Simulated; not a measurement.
# Dielectric function and optical constants of RbScS2, part 2 of 2

Wanted: where RbScS2 starts to absorb, how strongly, and its refractive index.

DFT, PBE, plane-wave PAW, default files, scalar-relativistic, independent-particle optical response without local fields.

So far. Step 2 (Ground state and bands): There is a gap, 1.73 eV on the path, so no carriers' term is needed. The cell is left with a pressure of 1.4 GPa and forces up to 0.02 eV/Å, as it stands unrelaxed at this level.

## (3) Spectrum

The spectrum is a sum over vertical transitions between filled and empty bands at the fixed density, so many empty bands are needed.

This step: DFT, PBE, plane-wave PAW, default files, scalar-relativistic, independent-particle optical response without local fields.

The input, input.yaml:

```yaml
crystal:
  lattice:
    - [1.91495, 1.105596898, 7.552]
    - [-1.91495, 1.105596898, 7.552]
    - [0.0, -2.211193796, 7.552]
  atoms:
    - { symbol: Rb, position: [0.0, 0.0, 0.0] }
    - { symbol: Sc, position: [0.5, 0.5, 0.5] }
    - { symbol: S, position: [0.77189, 0.77189, 0.77189] }
    - { symbol: S, position: [0.22811, 0.22811, 0.22811] }
kpoints:
  mp_grid: { grid: [7, 7, 7] }
scf:
  occupations: { method: fixed }
hamiltonian:
  xc: pbe
  pseudopotentials: { kind: paw }
output:
  optics:
    e_range: [0, 20]
    de: 0.05
    sigma: 0.15
    nscf_kmesh: { grid: [8, 8, 8] }
    bands: { spectra_wanted_up_to: 20 }
```

Started as:

```sh
$ dft run input.yaml --threads 4 --pin off --max-ram 8192MiB --backend cpu --events-out ev --progress --plain --runs-dir out
```

Numbers of over 12 decimals in the logs are rounded to 6 here.

The log of the run:

```text
[...]
Crystal: 4 atoms, lattice volume = 95.933 Å³
Basis set: ecut = 420 eV, 1885 PW (Γ), FFT grids on a1−a3, a2−a3, a3
Bands: 20, of which v1, the nominal top of the filled ones, is band 16 counted from 1 (15 counted from 0)
Symmetry: 12 space group operations
[...]
k-points: 44 of 343
[...]
SCF iter   1: F=—  HF=-7214.184008 eV  |F-HF|=—  |Δ(HF+E_count)|=         —  Δρ=7.65e-4  dr2=9.20e-4  ethr=1.77e-3  ⟨swp⟩=4.9  Hψ=4011  notcnv=0  defer=61
[...]
SCF iter   8: F=-7214.183773 eV  HF=-7214.183773 eV  |F-HF|=3.64e-12  |Δ(HF+E_count)|=  1.86e-10  Δρ=7.44e-8  dr2=5.28e-12  ethr=1.00e-12  ⟨swp⟩=4.3  Hψ=4140  notcnv=0
SCF 1 converged in 8 iterations: F = -7214.183773 eV  dr2 = 5.28e-12
[...]
NSCF: frozen V_eff on 65 k-points
[...]
output.optics: what the bands over the 61 summed would add to eps1, eps2 and the energy-loss function is held between a lower and an upper bound (6 Lanczos steps). eps1, eps2 and their loss function (loss_summed_bands) are given on every row as the summed bands alone make them. Along an axis, on a row where the two bounds hold the loss function to about 1 % of the greater of itself and 0.5 % of |1/eps|, its cell (loss_completed) is given, with the completed eps1 and eps2 that it is formed of (a cell that is left empty reads nan in the table and null in the record). The two bounds hold it so along every axis on all 401 rows up to 20.000 eV. [rest of the remark cut]
SCF converged after 8 iterations
Free energy (F): -7214.183773 eV
[...]
Internal energy: -7214.183773 eV  (E = F + TS)
E sigma→0 (E₀):  -7214.183773 eV
Fermi energy:    6.461890 eV
[...]
--- Band table (eV; the first three rows and the last of 44) ---
  k-point 0: bands = [... 12 lower, 4.7173, 6.1170, 6.4619, 6.4619, 8.9445, 8.9445, 9.0390, 10.0625]
  k-point 1: bands = [... 12 lower, 4.7666, 5.5566, 6.1254, 6.1597, 8.9041, 9.2695, 9.3600, 10.3850]
  k-point 2: bands = [... 12 lower, 4.4846, 4.8720, 5.6675, 5.8343, 8.6893, 9.6912, 9.8487, 10.3867]
  k-point 43: bands = [... 12 lower, 4.7857, 5.6546, 5.7685, 6.1216, 8.8538, 9.2672, 9.6611, 10.2765]
```

Run time: 65 s. Hardware: 4 threads of Arm Neoverse V1, shared host; peak memory 1.4 GiB.

This step gave:

| Quantity | Value |
| --- | --- |
| electronic dielectric constant ε∞, mean over x, y and z (by symmetry where fewer were run) | 6.375 |
| absorption onset, first axis (α over 10⁴ cm⁻¹, or the direct gap if that lies higher) | 2.483 eV |
| main peak of Im epsilon, first axis | 2.936 eV |
| photocurrent from vertical transitions in a film 500 nm thick on a perfect mirror (two passes), AM1.5G, no front reflection, all carriers collected | 6.413 mA/cm² |
| least direct gap on the mesh | 2.483 eV |
| bands summed | 61 |
| spectra valid up to | 26.93 eV |
| program's estimate of the k-sum error in Im epsilon | 0.07 % |
| electrons in the f-sum | 25.64 |

The Im ε has structure finer than the step of the table below, so its rows give means over 1 eV, whole bins alone (the curve runs from 0 to 20 eV). Peaks (eV: height): E ∥ x or y 3.0: 11.1, 4.7: 8.45, 7.5: 5.18; E ∥ z 4.8: 9.06, 7.6: 7.20, 18.5: 2.05.

Im ε against photon energy; means over each step:

| photon energy (eV) | E ∥ x or y | E ∥ z |
| --- | --- | --- |
| 1 | 0 | 0 |
| 2 | 0.142 | 0.0312 |
| 3 | 7.66 | 3.40 |
| 4 | 4.90 | 3.83 |
| 5 | 7.31 | 6.90 |
| 6 | 5.41 | 4.89 |
| 7 | 2.94 | 5.15 |
| 8 | 3.42 | 5.83 |
| 9 | 3.07 | 3.05 |
| 10 | 2.67 | 2.70 |
| 11 | 2.23 | 2.32 |
| 12 | 2.01 | 1.92 |
| 13 | 1.67 | 1.36 |
| 14 | 1.41 | 1.01 |
| 15 | 1.75 | 0.963 |
| 16 | 1.37 | 0.721 |
| 17 | 1.22 | 1.21 |
| 18 | 1.19 | 1.47 |
| 19 | 0.771 | 1.36 |

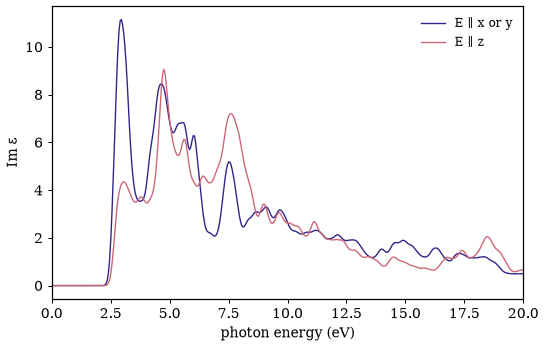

Im ε, plotted against photon energy.

The Re ε by photon energy:

| photon energy (eV) | E ∥ x or y | E ∥ z |
| --- | --- | --- |
| 0 | 6.67 | 5.79 |
| 1 | 7.02 | 6.00 |
| 2 | 8.78 | 6.95 |
| 3 | 6.63 | 7.69 |
| 4 | 6.69 | 6.48 |
| 5 | 2.07 | 2.70 |
| 6 | 0.260 | 2.07 |
| 7 | 1.91 | 3.22 |
| 8 | -0.145 | -0.921 |
| 9 | 0.822 | -0.357 |
| 10 | -0.115 | -0.217 |
| 11 | 0.395 | 0.249 |
| 12 | 0.351 | -0.210 |
| 13 | -0.0859 | -0.361 |
| 14 | 0.507 | 0.00879 |
| 15 | 0.156 | 0.143 |
| 16 | 0.358 | 0.509 |
| 17 | 0.300 | 0.771 |
| 18 | 0.0435 | 0.792 |
| 19 | -0.329 | -0.411 |
| 20 | 0.144 | 0.0198 |

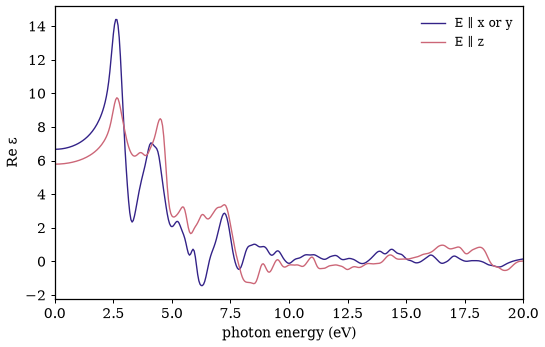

Re ε against photon energy.

Table of refractive index n and extinction k by photon energy:

| photon energy (eV) | n, E ∥ x or y | k, E ∥ x or y | n, E ∥ z | k, E ∥ z |
| --- | --- | --- | --- | --- |
| 0 | 2.58 | 0 | 2.41 | 0 |
| 2 | 2.96 | 0 | 2.64 | 0 |
| 4 | 2.70 | 0.764 | 2.63 | 0.659 |
| 6 | 1.81 | 1.74 | 1.86 | 1.18 |
| 8 | 1.13 | 1.20 | 1.61 | 1.87 |
| 10 | 1.13 | 1.18 | 1.10 | 1.19 |
| 12 | 1.10 | 0.932 | 0.928 | 1.03 |
| 14 | 1.03 | 0.743 | 0.653 | 0.646 |
| 16 | 0.922 | 0.702 | 0.826 | 0.416 |
| 18 | 0.777 | 0.749 | 1.08 | 0.607 |
| 20 | 0.576 | 0.433 | 0.580 | 0.563 |

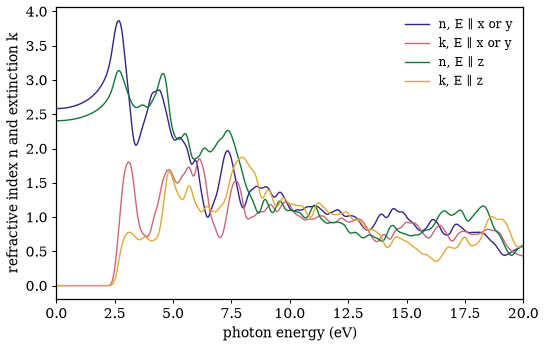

Refractive index n and extinction k, plotted against photon energy.

The loss function −Im 1/ε at q → 0 has structure finer than the step of the table below, so its rows give means over 1 eV, whole bins alone (the curve runs from 0 to 20 eV). Peaks (eV: height): E ∥ x or y 6.6: 0.441, 13.5: 0.816, 19.6: 2.03; E ∥ z 14.1: 1.21, 15.5: 1.15, 17.6: 0.718, 19.7: 1.66.

Loss function −Im 1/ε at q → 0 against energy loss; means over each step:

| energy loss (eV) | E ∥ x or y | E ∥ z |
| --- | --- | --- |
| 1 | 0 | 0 |
| 2 | 8.8e-4 | 4.1e-4 |
| 3 | 0.0765 | 0.0488 |
| 4 | 0.0841 | 0.0617 |
| 5 | 0.121 | 0.111 |
| 6 | 0.189 | 0.166 |
| 7 | 0.287 | 0.146 |
| 8 | 0.298 | 0.170 |
| 9 | 0.308 | 0.320 |
| 10 | 0.378 | 0.369 |
| 11 | 0.439 | 0.427 |
| 12 | 0.492 | 0.509 |
| 13 | 0.611 | 0.711 |
| 14 | 0.632 | 0.963 |
| 15 | 0.560 | 1.01 |
| 16 | 0.717 | 0.866 |
| 17 | 0.812 | 0.566 |
| 18 | 0.841 | 0.573 |
| 19 | 1.29 | 0.707 |

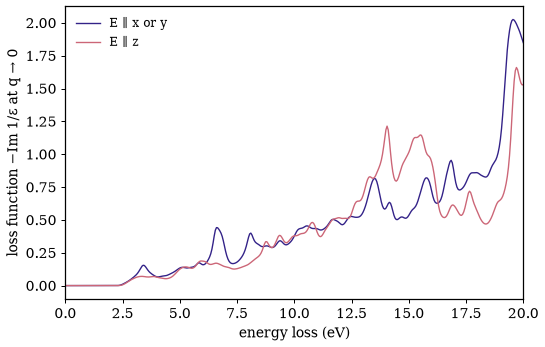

Loss function −Im 1/ε at q → 0, plotted against energy loss.

The reflectivity at normal incidence has structure finer than the step of the table below, so its rows give means over 1 eV, whole bins alone (the curve runs from 0 to 20 eV). Peaks (eV: height): E ∥ x or y 2.9: 38.4, 4.8: 33.5, 6.2: 38.2, 7.8: 30.3, 9.9: 24.0, 13.1: 20.6, 19.1: 30.2; E ∥ z 2.8: 27.5, 4.8: 34.3, 8.1: 37.8, 12.5: 26.7, 14.7: 14.5, 19.4: 33.9.

The reflectivity at normal incidence by photon energy; means over each step:

| photon energy (eV) | E ∥ x or y (%) | E ∥ z (%) |
| --- | --- | --- |
| 1 | 20.5 | 17.7 |
| 2 | 25.5 | 20.7 |
| 3 | 33.8 | 25.4 |
| 4 | 24.8 | 24.0 |
| 5 | 31.6 | 29.8 |
| 6 | 34.1 | 23.9 |
| 7 | 17.4 | 24.3 |
| 8 | 23.4 | 36.1 |
| 9 | 19.9 | 28.5 |
| 10 | 21.5 | 24.8 |
| 11 | 17.9 | 23.1 |
| 12 | 17.6 | 23.9 |
| 13 | 18.6 | 23.4 |
| 14 | 11.0 | 15.8 |
| 15 | 16.7 | 13.1 |
| 16 | 15.5 | 5.80 |
| 17 | 15.5 | 7.23 |
| 18 | 17.5 | 10.3 |
| 19 | 25.9 | 26.9 |

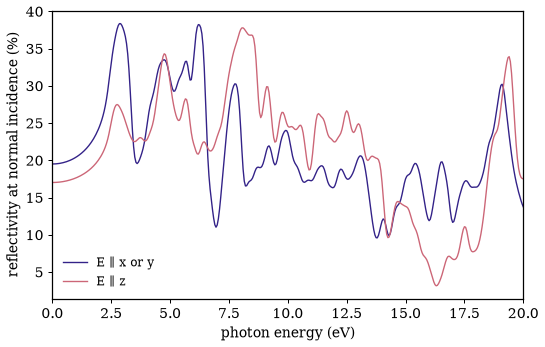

Reflectivity at normal incidence, plotted against photon energy.

Optical constants at common wavelengths, from n + ik = √ε:

| wavelength (nm) | n xy | k xy | R (%) xy | 1/α xy | n z | k z | R (%) z | 1/α z |
| --- | --- | --- | --- | --- | --- | --- | --- | --- |
| 800 | 2.77 | 0.000 | 22.0 | over 1 mm | 2.52 | 0.000 | 18.7 | over 1 mm |
| 633 | 2.94 | 0.000 | 24.2 | over 1 mm | 2.62 | 0.000 | 20.1 | over 1 mm |
| 532 | 3.32 | 0.024 | 28.9 | 1.8 µm | 2.81 | 0.004 | 22.6 | 9.5 µm |
| 450 | 3.81 | 1.147 | 37.7 | 31 nm | 3.11 | 0.511 | 27.5 | 70 nm |
| 405 | 2.91 | 1.793 | 37.1 | 18 nm | 2.81 | 0.772 | 25.6 | 42 nm |
| 308 | 2.73 | 0.792 | 24.9 | 31 nm | 2.64 | 0.656 | 22.8 | 37 nm |
| 248 | 2.15 | 1.595 | 31.0 | 12 nm | 2.25 | 1.541 | 30.4 | 13 nm |

Rows near the edge hang on the gap, which this functional as a rule makes too small, and phonon-assisted absorption is left out.

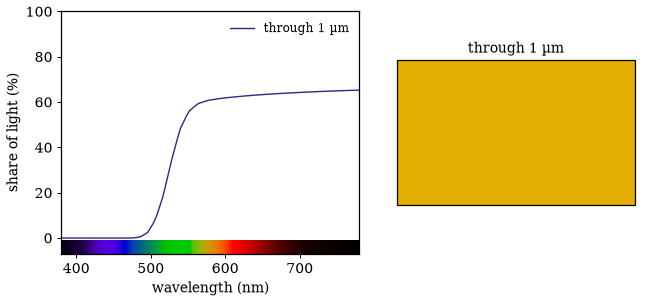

Light through 1 µm across the visible range, with the colour that it makes of daylight (sRGB).

A film 1 µm thick would pass 46 % of daylight and look yellow in transmission (x = 0.494, y = 0.496). A larger true gap would move the edge to shorter wavelengths and change the colour.

At 1064 nm the birefringence n(z) − n(x) is -0.210: the crystal is uniaxial negative at this level.

The f-sum over the summed bands holds 25.6 of the cell's 32 electrons outside the frozen cores, 12 of which lie in bands more than 12 eV below the Fermi level, whose transitions come at higher energies. Up to 20 eV the strength has a mean oscillator energy of 6.9 eV, well above the main peak, so higher transitions carry much of it.

## (4) Static response with local fields

Perturbation theory gives the static response with local fields and the functional's kernel, and it needs no empty bands.

This step: DFT, PBE, plane-wave PAW, default files, scalar-relativistic, static field response by perturbation theory with local fields.

Edit input.yaml of step 3 so:

```diff
@@ -17,8 +17,2 @@
   pseudopotentials: { kind: paw }
-output:
-  optics:
-    e_range: [0, 20]
-    de: 0.05
-    sigma: 0.15
-    nscf_kmesh: { grid: [8, 8, 8] }
-    bands: { spectra_wanted_up_to: 20 }
+dielectric: {}
```

The log of the run:

```text
[...]
Crystal: 4 atoms, lattice volume = 95.933 Å³
Basis set: ecut = 420 eV, 1885 PW (Γ), exchange–correlation on 108×108×108 points (8 copies of the dense FFT grid, shifted against one another)
Bands: 20, of which v1, the nominal top of the filled ones, is band 16 counted from 1 (15 counted from 0)
Symmetry: 12 space group operations
k-points: 100 of 343 (irreducible under 2 space group operations, time reversal used)
[...]
SCF iter   1: F=—  HF=-7214.183955 eV  |F-HF|=—  |Δ(HF+E_count)|=         —  Δρ=7.59e-4  dr2=8.98e-4  ethr=1.77e-3  ⟨swp⟩=4.9  Hψ=9137  notcnv=0  defer=137
[...]
SCF iter   8: F=-7214.183721 eV  HF=-7214.183721 eV  |F-HF|=3.64e-12  |Δ(HF+E_count)|=  2.81e-10  Δρ=9.22e-8  dr2=9.45e-12  ethr=1.00e-12  ⟨swp⟩=5.3  Hψ=8067  notcnv=0
SCF 1 converged in 8 iterations: F = -7214.183721 eV  dr2 = 9.45e-12
[...]
DFPT response loops at Γ: preconditioner auto → Resta (q_TF=auto, 2.272 Å⁻¹)  ε∞=5.8 (no band partly filled); β = 1.00, the filter's whole step (`scf.mixing.beta` (0.50) is not read by the response loops at its default; to damp them type it under 1.00, their step now; it binds the ground state too); Broyden in place of MSR1
── the response to a field inside a basis, on 10×10×10 k-points: an SCF that follows is theirs, and a resumed run solves both again ──
Bands: 17, of which v1, the nominal top of the filled ones, is band 16 counted from 1 (15 counted from 0)
k-points: 110 of 1000
[...]
Eigensolver: Dense (110 Hₖ)
SCF iter   1: F=—  HF=-7214.179107 eV  |F-HF|=—  |Δ(HF+E_count)|=         —  Δρ=7.96e-5  dr2=2.39e-6  ethr=1.00e-1
[...]
SCF iter   3: F=-7214.179109 eV  HF=-7214.179109 eV  |F-HF|=1.69e-8  |Δ(HF+E_count)|=   6.68e-7  Δρ=1.09e-5  dr2=7.16e-8  ethr=1.34e-9
SCF 1 converged in 3 iterations: F = -7214.179109 eV  dr2 = 7.16e-8
[...]
SCF converged after 8 iterations
Free energy (F): -7214.183721 eV
[...]
Internal energy: -7214.183721 eV  (E = F + TS)
E sigma→0 (E₀):  -7214.183721 eV
Fermi energy:    6.461897 eV
[...]
--- Band table (eV; the first three rows and the last of 100) ---
  k-point 0: bands = [... 12 lower, 4.7173, 6.1170, 6.4619, 6.4619, 8.9445, 8.9445, 9.0390, 10.0625]
  k-point 1: bands = [... 12 lower, 4.7666, 5.5566, 6.1254, 6.1597, 8.9041, 9.2695, 9.3600, 10.3850]
  k-point 2: bands = [... 12 lower, 4.4846, 4.8720, 5.6675, 5.8343, 8.6893, 9.6912, 9.8487, 10.3867]
  k-point 99: bands = [... 12 lower, 4.7857, 5.6546, 5.7685, 6.1216, 8.8538, 9.2672, 9.6611, 10.2765]
--- Dielectric response (ions clamped): 3 representative field directions + reference, inside a basis on a mesh of 1000 k-points (Σ response iterations 15) ---
  ε∞ (high-frequency dielectric tensor):
        6.207819     0.000000     0.000000
        0.000000     6.207819    -0.000000
        0.000000    -0.000000     4.578188
  Born effective charges Z* (e; rows j = field, columns β = displacement):
    site 0:
         1.02525    0.00000    0.00000
         0.00000    1.02525    0.00000
        -0.00000    0.00000    2.04905
    site 1:
         4.46943    0.00000    0.00000
        -0.00000    4.46943   -0.00000
        -0.00000   -0.00000    1.58897
    site 2:
        -2.74734    0.00000   -0.00000
        -0.00000   -2.74734   -0.00000
         0.00000   -0.00000   -1.81901
    site 3:
        -2.74734    0.00000    0.00000
        -0.00000   -2.74734   -0.00000
         0.00000   -0.00000   -1.81901
  Z* charge neutrality: 1.271e-3 e pre-enforcement
  solved inside a basis spanned on kpoints, on 10×10×10 k-points, its susceptibility summed on 12×12×12: ε∞ is read to err by 2.2e-2, Z* by 2.5e-2 e (field_mesh: kpoints solves on kpoints); Z* is corrected for what the basis lacks
```

It took 73 s on 4 threads; peak memory 1.3 GiB.

Numbers from this step:

| Item | Value |
| --- | --- |
| electronic dielectric constant ε∞, mean over x, y and z (by symmetry where fewer were run) | 5.665 |

ε∞ with local fields:

```
6.21 0.00 0.00
0.00 6.21 0.00
0.00 0.00 4.58
```

Diagonal elements. Born, by row:

| atom | Z*xx (e) | Z*yy (e) | Z*zz (e) |
| --- | --- | --- | --- |
| Rb1 | 1.025 | 1.025 | 2.049 |
| Sc2 | 4.469 | 4.469 | 1.589 |
| S3 | -2.747 | -2.747 | -1.819 |
| S4 | -2.747 | -2.747 | -1.819 |

Mean Born charges are Rb +1.37, Sc +3.51 and S -2.44, against formal valences of +1, +3 and -2. They are far from isotropic: Sc has +4.47, +4.47 and +1.59 along x, y and z.

## (5) Results

| Quantity | Value |
| --- | --- |
| gap on the path | 1.73 eV |
| least direct gap on the path | 2.48 eV |
| electronic dielectric constant ε∞, mean over x, y and z (by symmetry where fewer were run) (independent particles) | 6.38 |
| absorption onset, first axis (α over 10⁴ cm⁻¹, or the direct gap if that lies higher) | 2.48 eV |
| main peak of Im epsilon, first axis | 2.94 eV |
| photocurrent from vertical transitions in a film 500 nm thick on a perfect mirror (two passes), AM1.5G, no front reflection, all carriers collected | 6.41 mA/cm² |
| electronic dielectric constant ε∞, mean over x, y and z (by symmetry where fewer were run) (static response with local fields) | 5.66 |

In words: At this level (PBE, independent particles) RbScS2 has a mean ε∞ = 6.38 (5.66 with local fields) and n = 2.62 at 1550 nm (E ∥ x); absorption sets in near 2.5 eV, and Im ε peaks at 2.9 eV (E ∥ x). The gap is indirect (1.73 eV), so absorption without phonons can begin only at the direct gap of 2.48 eV. Lines 0.15 eV wide carry a tail of absorption under the direct gap, past the threshold already at 2.36 eV. Absorption passes 10⁴ cm⁻¹ from the direct gap on, 2.48 eV, inside the visible range. Distinct maxima of Im ε, read by a parabola through the highest points, lie at 2.94 eV (11), 4.64 eV (8.4), 6.02 eV (6.3) and 7.52 eV (5.2) for E ∥ x or y. The f-sum over the summed bands holds 25.6 of the cell's 32 electrons outside the frozen cores, 12 of which lie in bands more than 12 eV below the Fermi level, whose transitions come at higher energies. Up to 20 eV the strength has a mean oscillator energy of 6.9 eV, well above the main peak, so higher transitions carry much of it. A film 1 µm thick would pass 46 % of daylight and look yellow in transmission (x = 0.494, y = 0.496). A larger true gap would move the edge to shorter wavelengths and change the colour. At 1064 nm the birefringence n(z) − n(x) is -0.210: the crystal is uniaxial negative at this level. In the base spectrum excitons and phonon-assisted transitions are missing, and so are local fields; PBE gaps are as a rule too small, which pulls the onset down and ε∞ up. In the base run ε includes the program's bounded estimate of what the bands above those summed add. Besides steps told in other documents, this task had 1 step that ran out of time; those not told in a step above aren't shown.

[Logs are printed without paths, hosts, clocks, repeated set-up lines and the standing remarks that a program may print on its own settings, such as how far it seeks lower states.]

[Hosts, paths, dates, database ids (printed as entryN), source tags and the programs' standing remarks are cut or masked in the printed files.]
